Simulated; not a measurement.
# Magnetic order in a calculation of RbFeCl₃

RbFeCl₃, cubic, space group Pm3̄m (No. 221). Collinear spins, LDA. Arrows show the moments; their direction in space is only a way to draw them. Other atoms are drawn small. Thin lines mark a cell that repeats in the calculation.

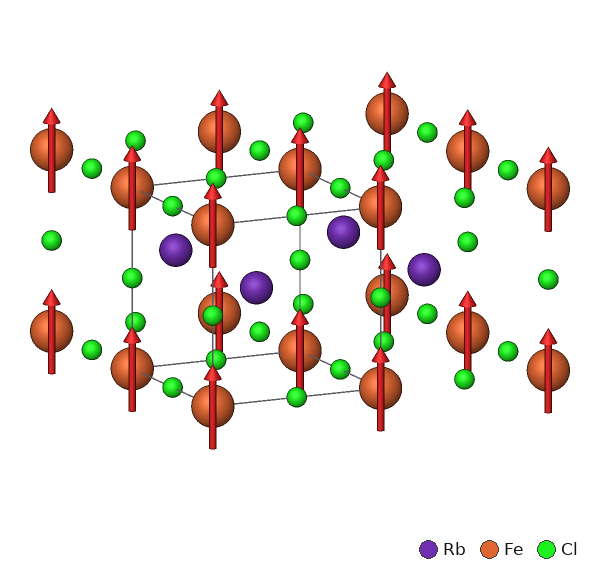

The Fe atoms carry 3.44 μB each, as the program attributes them to the atoms. Weaker moments, up to 0.11 μB on Cl, have no arrow. The cell that ran holds one such atom, so the moments of all Fe atoms are parallel by construction. Without a Hubbard U, LDA tends to make the moments of such a compound too small and may leave it a metal where the real one insulates. One run doesn't tell whether another order has a lower energy.

Measured cost: 4.5 s on 4 threads of Arm Neoverse V2, shared host (SCF, LDA, spin-polarised, RbFeCl3, 5 atoms, k-mesh 6×6×6, cutoff 420 eV).
